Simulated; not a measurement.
# SbSI (Pna2_1): the LDA gap against the k mesh of the density

How far can the k mesh of the density be lowered for the gap of SbSI (Pna2_1)?

Method: DFT, LDA, plane waves, PAW.

**1. Set-up**

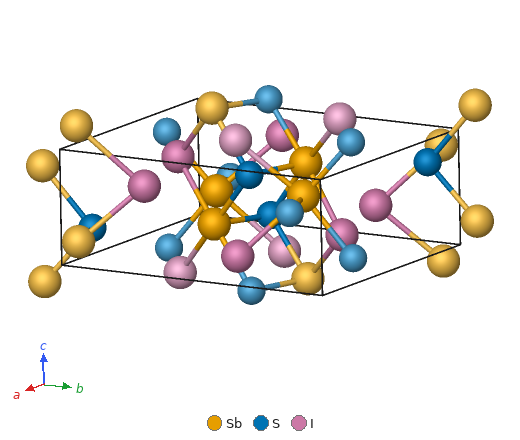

The starting structure, seen slightly off an axis (antimony orange, sulfur blue, iodine pink). Some periodic images of atoms are drawn too.

The cell and positions are those that the Materials Project relaxed with its own functionals (PBE, PBE+U or r2SCAN), kept fixed. Spin-orbit coupling is left out unless a step names it. The default PAW set here is soft_2. Its files were made with PBE.

**2. k mesh of the density: 2×1×2**

The input, input.yaml:

```yaml
crystal:
  lattice:
    - [9.150549, 0.0, 0.0]
    - [0.0, 10.702902, 0.0]
    - [0.0, 0.0, 4.14322]
  atoms:
    - { symbol: Sb, position: [0.604376, 0.377816, 0.281016] }
    - { symbol: Sb, position: [0.395624, 0.622184, 0.781016] }
    - { symbol: Sb, position: [0.895624, 0.877816, 0.781016] }
    - { symbol: Sb, position: [0.104376, 0.122184, 0.281016] }
    - { symbol: S, position: [0.350023, 0.459803, 0.267326] }
    - { symbol: S, position: [0.649977, 0.540197, 0.767326] }
    - { symbol: S, position: [0.149977, 0.959803, 0.767326] }
    - { symbol: S, position: [0.850023, 0.040197, 0.267326] }
    - { symbol: I, position: [0.009848, 0.68223, 0.260958] }
    - { symbol: I, position: [0.990152, 0.31777, 0.760958] }
    - { symbol: I, position: [0.490152, 0.18223, 0.760958] }
    - { symbol: I, position: [0.509848, 0.81777, 0.260958] }
kpoints:
  mp_grid: { grid: [2, 1, 2] }
  band_path:
    path:
      - [0.0, 0.0, 0.0]
      - [0.5, 0.0, 0.0]
      - [0.5, 0.5, 0.0]
      - [0.0, 0.5, 0.0]
      - [0.0, 0.0, 0.5]
      - [0.5, 0.0, 0.5]
      - [0.5, 0.5, 0.5]
      - [0.0, 0.5, 0.5]
      - [0.5, 0.0, 0.15]
    npoints: 1
hamiltonian:
  xc: lda
scf:
  occupations: { method: fixed }
  n_extra_bands: 8
output:
  eigenvalues: true
```

Command:

```console
dft run input.yaml --threads 24 --pin off --max-ram 82944MiB --backend cuda --events-out ev --progress --plain --runs-dir out --devices 1 --max-vram 78GiB
```

Numbers of over 12 decimals in the logs are rounded to 6 here.

Log:

```text
scf.n_extra_bands = 8 over 76 filled bands (N_el = 152.0): the run solves 84 bands
GPUs: using 1 of 1 available (devices: 1).
Engine: dft, aarch64-unknown-linux-gnu
Pseudopotentials: kind: paw
Pseudopotential: Sb, paw, valence charge 15, recommended cutoff 420 eV (normal), Sb.paw
Pseudopotential: S, paw, valence charge 6, recommended cutoff 420 eV (normal), S.paw
Pseudopotential: I, paw, valence charge 17, recommended cutoff 420 eV (normal), I.paw
Functional definition: SPW92
  exchange = slater_x
  correlation = pw_c
device memory: the entry about to start is reckoned to put 7.7 GiB on a device that reports 163.3 GiB free (of which the cap on the GPU budget leaves the run 78.0 GiB)
GPU FFT provider: cuFFT
GPU libraries: cuBLAS 13.8.1, cuFFT 12.4.0, cuSOLVER 12.3.2
GPU matrix products: emulated (plane waves: as basis.precision tells), large ones in fixed point in workspaces of 1.00 GiB
Crystal: 12 atoms, lattice volume = 405.776 Å³
Basis set: ecut = 420 eV, 7949 PW (Γ)
Bands: 84, of which v1, the nominal top of the filled ones, is band 76 counted from 1 (75 counted from 0)
Symmetry: 4 space group operations
Space group: Pna21 (ITA 33), of the structure as read, at distance tolerance 7.4e-5 Å
k-points: 4
Non-local potential: Sb, projectors of the file, l = 0: 2, l = 1: 2, l = 2: 2, l = 3: 2
Non-local potential: S, projectors of the file, l = 0: 2, l = 1: 2, l = 2: 2
Non-local potential: I, projectors of the file, l = 0: 2, l = 1: 2, l = 2: 2, l = 3: 2
PAW form: soft (Blöchl's): semilocal exchange-correlation on the pseudo side does not see the compensation charge
PAW frozen core: Sb, regenerated for the run's functional, and the local potential with it (the file was generated under x = pbe(κ = 0.804, μ = 0.219515), c = pbe(β = 0.066725))
PAW frozen core: S, regenerated for the run's functional, and the local potential with it (the file was generated under x = pbe(κ = 0.804, μ = 0.219515), c = pbe(β = 0.066725))
PAW frozen core: I, regenerated for the run's functional, and the local potential with it (the file was generated under x = pbe(κ = 0.804, μ = 0.219515), c = pbe(β = 0.066725))
PAW one-centre angular grid: Sb, 590 points (default); XC on 64 Gauss nodes
PAW one-centre angular grid: S, 110 points (default); XC on 64 Gauss nodes
PAW one-centre angular grid: I, 590 points (default); XC on 64 Gauss nodes
Initial density: superposition of atomic densities (neutral atoms: chi_scale 0, normalization atom), corrected by the library's trained network
Initial wavefunctions: pseudopotential atomic-orbital guess
GPU buffer pool allocated for 138240 grid points (all kernels)
GPU transforms: local potential and band sums: pruned to the plane-wave sphere, on 64×72×27
Functional: x = slater, c = lda
SCF iter   1: F=—  HF=-58248.190525 eV  |F-HF|=—  |Δ(HF+E_count)|=         —  Δρ=6.08e-3  dr2=1.59e-1  ethr=1.77e-3  ⟨swp⟩=5.0  Hψ=1182  notcnv=0  defer=22
preconditioner: auto → Resta (q_TF=auto, 2.316 Å⁻¹)  ε∞=5.4  [insulator: Δε(μ)=1.902 eV  Ē_g=7.491 eV  n_scr=82 (ndim 8)  ℏωp=15.6 eV  f_vac=0.065  ε∞_Penn≈5.4]
SCF iter   2: F=—  HF=-58248.150367 eV  |F-HF|=—  |Δ(HF+E_count)|=   4.02e-2  Δρ=2.99e-3  dr2=2.42e-2  ethr=1.04e-4  ⟨swp⟩=2.5  Hψ=581  notcnv=0  defer=22
SCF iter   3: F=—  HF=-58248.145650 eV  |F-HF|=—  |Δ(HF+E_count)|=   4.72e-3  Δρ=7.24e-4  dr2=2.59e-3  ethr=1.59e-5  ⟨swp⟩=2.5  Hψ=561  notcnv=0  defer=22
SCF iter   4: F=—  HF=-58248.145757 eV  |F-HF|=—  |Δ(HF+E_count)|=   1.07e-4  Δρ=2.33e-4  dr2=4.01e-4  ethr=1.70e-6  ⟨swp⟩=2.0  Hψ=417  notcnv=0  defer=22
SCF iter   5: F=—  HF=-58248.145219 eV  |F-HF|=—  |Δ(HF+E_count)|=   5.38e-4  Δρ=5.49e-5  dr2=2.79e-5  ethr=2.64e-7  ⟨swp⟩=2.0  Hψ=397  notcnv=0  defer=22
SCF iter   6: F=—  HF=-58248.146146 eV  |F-HF|=—  |Δ(HF+E_count)|=   9.27e-4  Δρ=1.93e-5  dr2=2.20e-6  ethr=1.83e-8  ⟨swp⟩=2.0  Hψ=546  notcnv=0  defer=21
SCF iter   7: F=—  HF=-58248.146146 eV  |F-HF|=—  |Δ(HF+E_count)|=   1.13e-7  Δρ=5.46e-6  dr2=2.06e-7  ethr=1.45e-9  ⟨swp⟩=2.0  Hψ=547  notcnv=0  defer=21
SCF iter   8: F=-58248.146146 eV  HF=-58248.146146 eV  |F-HF|=5.53e-10  |Δ(HF+E_count)|=   1.34e-8  Δρ=1.33e-6  dr2=1.23e-8  ethr=6.58e-11  ⟨swp⟩=11.0  Hψ=1404  notcnv=0
SCF 1 converged in 8 iterations: F = -58248.146146 eV  dr2 = 1.23e-8
[...]
device memory: the entry about to start is reckoned to put 11.2 GiB on a device that reports 163.3 GiB free (of which the cap on the GPU budget leaves the run 78.0 GiB)
NSCF: frozen V_eff on 9 k-points
SCF converged after 8 iterations
Free energy (F): -58248.146146 eV
Harris-Foulkes:  -58248.146146 eV  (|F-HF|=5.53e-10)
Internal energy: -58248.146146 eV  (E = F + TS)
E sigma→0 (E₀):  -58248.146146 eV
Fermi energy:    4.749466 eV
--- Per-component energies (eV) ---
  E_band       = -2509.597882
  E_kinetic    = 2004.754315
  E_local      = -16783.728122  (includes V_loc(G=0)·N_el)
  E_nonlocal   = 1236.171384
  E_hartree    = 7973.141088
  E_xc         = -1439.290826
  E_vxc        = -1246.204532  (∫ρ·V_xc dr)
  E_paw        = -38612.813579  (= ΣΔE_a)
  E_vpaw       = -3666.867123  (= ΣTr[D̂ρ^β])
  E_aug_tail   = 0.000219  (compensation charges beyond the density's cutoff)
  E_ewald      = -12632.353568
  E_core_change = 5.972944  (= ΣΔE_core)
  E_smearing   = -0.000000  (= −TS)
  E_closure    = -0.000000  (closes the sum)
  Σ components = -58248.146146   (vs F -58248.146146, Δ=0.00e0)
--- Band table (eV) ---
  k-point 0: bands = [... 72 lower, 4.2865, 4.3201, 4.5234, 4.6975, 6.6925, 6.7062, 7.1544, 7.2561, ... 4 higher]
  k-point 1: bands = [... 72 lower, 4.1279, 4.1279, 4.1859, 4.1859, 7.3478, 7.3478, 7.9589, 7.9589, ... 4 higher]
  k-point 2: bands = [... 72 lower, 4.3306, 4.3306, 4.7495, 4.7495, 6.9327, 6.9327, 6.9522, 6.9522, ... 4 higher]
  k-point 3: bands = [... 72 lower, 4.1900, 4.1900, 4.1900, 4.1900, 7.6852, 7.6852, 7.6852, 7.6852, ... 4 higher]
```

Run time: 1.6 s. Hardware: 1 × NVIDIA GB200 (shared by 2 runs) with 24 threads of Arm Neoverse V2, shared host; peak memory 1.2 GiB.

In the SCF lines HF is the Harris–Foulkes energy and dr2 the Hartree energy of the density residual, in eV; the loop may stop once dr2 is under the threshold and the program's other checks hold. Hψ counts applications of the Hamiltonian.

Numbers from this step:

* gap: 1.562 eV
* valence top at: k = (0.500, 0.000, 0.150)
* conduction bottom at: S
* least direct gap: 1.689 eV

The gap is indirect, with the least direct gap 0.13 eV higher.

**3. k mesh of the density: 2×2×4**

Edit input.yaml of step 2 so:

```diff
@@ -19,3 +19,3 @@
 kpoints:
-  mp_grid: { grid: [2, 1, 2] }
+  mp_grid: { grid: [2, 2, 4] }
   band_path:
```

Log:

```text
[...]
GPUs: using 1 of 1 available (devices: 1).
[...]
GPU FFT provider: cuFFT
GPU libraries: cuBLAS 13.8.1, cuFFT 12.4.0, cuSOLVER 12.3.2
[...]
Crystal: 12 atoms, lattice volume = 405.776 Å³
Basis set: ecut = 420 eV, 7949 PW (Γ)
Bands: 84, of which v1, the nominal top of the filled ones, is band 76 counted from 1 (75 counted from 0)
[... 1 set-up line as in the run before ...]
[...]
--- Band table (eV; the first three rows and the last of 12) ---
  k-point 0: bands = [... 72 lower, 4.3069, 4.3299, 4.5282, 4.7006, 6.6832, 6.7082, 7.1490, 7.2455, ... 4 higher]
  k-point 1: bands = [... 72 lower, 4.4430, 4.6050, 4.6177, 4.7058, 6.8702, 7.3042, 7.3358, 7.5089, ... 4 higher]
  k-point 2: bands = [... 72 lower, 4.1410, 4.1410, 4.2104, 4.2104, 7.3480, 7.3480, 7.9571, 7.9571, ... 4 higher]
  k-point 11: bands = [... 72 lower, 4.3999, 4.3999, 4.4065, 4.4065, 7.3528, 7.3528, 7.4092, 7.4092, ... 4 higher]
[key lines of the parts left out:]
SCF converged after 8 iterations
Free energy (F): -58248.069487 eV
Fermi energy:    4.757406 eV
```

Wall time 1.6 s (1 × NVIDIA GB200 (shared by 2 runs) with 24 threads); peak memory 1.1 GiB; 5.9 s of CPU time.

This step gave:

```yaml
gap: 1.543 eV
valence_top_at: k = (0.500, 0.000, 0.150)
conduction_bottom_at: S
least_direct_gap: 1.677 eV
```

The gap is 1.543 eV, −0.019 eV from the run before at this level.

**4. k mesh of the density: 4×2×6 (the default)**

input.yaml, the sections that differ from step 3:

```yaml
kpoints:
  mp_grid: { grid: [4, 2, 6] }
  band_path:
    path:
      - [[0.0, 0.0, 0.0], [0.5, 0.0, 0.0], [0.5, 0.5, 0.0], [0.0, 0.5, 0.0], [0.0, 0.0, 0.0], [0.0, 0.0, 0.5], [0.5, 0.0, 0.5], [0.5, 0.5, 0.5], [0.0, 0.5, 0.5], [0.0, 0.0, 0.5]]
      - [[0.5, 0.0, 0.0], [0.5, 0.0, 0.5]]
      - [[0.0, 0.5, 0.0], [0.0, 0.5, 0.5]]
      - [[0.5, 0.5, 0.0], [0.5, 0.5, 0.5]]
    npoints: 10
scf:
  occupations: { method: fermi_dirac, width: 0.02 }
  n_extra_bands: 8
# crystal, hamiltonian, output: as in step 3
```

Log:

```text
[...]
GPUs: using 1 of 1 available (devices: 1).
[...]
GPU FFT provider: cuFFT
GPU libraries: cuBLAS 13.8.1, cuFFT 12.4.0, cuSOLVER 12.3.2
[...]
Crystal: 12 atoms, lattice volume = 405.776 Å³
Basis set: ecut = 420 eV, 7949 PW (Γ)
Bands: 84, of which v1, the nominal top of the filled ones, is band 76 counted from 1 (75 counted from 0)
[... 1 set-up line as in the run before ...]
[...]
--- Band table (eV; the first three rows and the last of 24) ---
  k-point 0: bands = [... 72 lower, 4.3037, 4.3305, 4.5290, 4.7020, 6.6846, 6.7093, 7.1476, 7.2480, ... 4 higher]
  k-point 1: bands = [... 72 lower, 4.5741, 4.5935, 4.6849, 4.7788, 7.0530, 7.1022, 7.1505, 7.1695, ... 4 higher]
  k-point 2: bands = [... 72 lower, 4.3973, 4.3986, 4.4960, 4.5127, 6.8856, 7.5726, 7.5993, 7.8611, ... 4 higher]
  k-point 23: bands = [... 72 lower, 4.3979, 4.3979, 4.4045, 4.4045, 7.3532, 7.3532, 7.4096, 7.4096, ... 4 higher]
[key lines of the parts left out:]
SCF converged after 8 iterations
Free energy (F): -58248.086702 eV
Fermi energy:    5.622306 eV
```

The job ended after 3.9 s (1 × NVIDIA GB200 (shared by 2 runs) with 24 threads; peak memory 1.3 GiB).

This step gave:

* gap: 1.545 eV
* valence top at: k = (0.500, 0.000, 0.150)
* conduction bottom at: S
* least direct gap: 1.677 eV

The gap is 1.545 eV, +0.002 eV from the run before at this level.

**5. k mesh of the density: 4×4×8**

input.yaml, the sections that differ from step 4:

```yaml
kpoints:
  mp_grid: { grid: [4, 4, 8] }
  band_path:
    path:
      - [0.0, 0.0, 0.0]
      - [0.5, 0.0, 0.0]
      - [0.5, 0.5, 0.0]
      - [0.0, 0.5, 0.0]
      - [0.0, 0.0, 0.5]
      - [0.5, 0.0, 0.5]
      - [0.5, 0.5, 0.5]
      - [0.0, 0.5, 0.5]
      - [0.5, 0.0, 0.15]
    npoints: 1
scf:
  occupations: { method: fixed }
  n_extra_bands: 8
# crystal, hamiltonian, output: as in step 4
```

Log:

```text
[...]
GPUs: using 1 of 1 available (devices: 1).
[...]
concurrent solve slots: 23 of 24 are kept, ahead of what memory takes: no pass of the eigensolver takes more rounds on 23
[...]
GPU FFT provider: cuFFT
GPU libraries: cuBLAS 13.8.1, cuFFT 12.4.0, cuSOLVER 12.3.2
[...]
Crystal: 12 atoms, lattice volume = 405.776 Å³
Basis set: ecut = 420 eV, 7949 PW (Γ)
[...]
--- Band table (eV; the first three rows and the last of 45) ---
  k-point 0: bands = [... 72 lower, 4.3021, 4.3303, 4.5286, 4.7018, 6.6850, 6.7094, 7.1475, 7.2483, ... 4 higher]
  k-point 1: bands = [... 72 lower, 4.5639, 4.6507, 4.6704, 4.6833, 6.9543, 6.9803, 7.0787, 7.1972, ... 4 higher]
  k-point 2: bands = [... 72 lower, 4.4408, 4.6056, 4.6152, 4.7022, 6.8708, 7.3041, 7.3365, 7.5088, ... 4 higher]
  k-point 44: bands = [... 72 lower, 4.3968, 4.3968, 4.4034, 4.4034, 7.3533, 7.3533, 7.4097, 7.4097, ... 4 higher]
[key lines of the parts left out:]
SCF converged after 8 iterations
Free energy (F): -58248.093489 eV
Fermi energy:    4.836338 eV
```

Run time: 2.4 s. Hardware: 1 × NVIDIA GB200 (shared by 2 runs) with 24 threads; peak memory 1.1 GiB; 14 s of CPU time.

Numbers from this step:

| Property | Result |
| --- | --- |
| gap | 1.546 eV |
| valence top at | k = (0.500, 0.000, 0.150) |
| conduction bottom at | S |
| least direct gap | 1.678 eV |

The gap is 1.546 eV, +0.001 eV from the run before at this level.

**6. The series**

Differences are against the last row; a negative gap means that bands overlap, and a run with a band path holds that path's time. Times are wall times on 1 × NVIDIA GB200 (shared by 2 runs) with 24 threads of Arm Neoverse V2, shared host, good to a factor of about two.

| k mesh of the density | gap (eV) | direct gap (eV) | gap error (eV) | energy error (meV/atom) | irreducible k | time |
| --- | --- | --- | --- | --- | --- | --- |
| 2×1×2 | 1.562 | 1.689 | +0.016 | −4.4 | 4 | 1.6 s |
| 2×2×4 | 1.543 | 1.677 | −0.003 | +2.0 | 12 | 1.6 s |
| 4×2×6 | 1.545 | 1.677 | −0.001 | +0.6 | 24 | 3.9 s |
| 4×4×8 | 1.546 | 1.678 | +0.000 | +0.0 | 45 | 2.4 s |

**7. Summary of results**

| Quantity | Value |
| --- | --- |
| 2×1×2 | 1.562 eV |
| 2×2×4 | 1.543 eV |
| 4×2×6 | 1.545 eV |
| 4×4×8 | 1.546 eV |

The gap holds to 0.02 eV from 2×1×2 on, the cheapest setting tried. At 2×1×2 the gap is off by +0.016 eV and the energy by −4 meV/atom. The gap is read over the mesh and added points near the edges, so meshes differ mainly through the density and, for a hybrid, the exchange operator.

[Paths, hosts, dates, memory and timing lines, banners, echoed tables and standing remarks are left out of the program output.]

[Logs are printed without paths, hosts, clocks, repeated set-up lines and the standing remarks that a program may print on its own settings, such as how far it seeks lower states.]

[Runs of the session that timed out or met a known fault of the program may be left out.]

[Cells called generated may have been cut or substituted from an entry of the Crystallography Open Database or the Materials Project.]

[Hosts, paths, dates, database ids (printed as entryN), source tags and the programs' standing remarks are cut or masked in the printed files.]
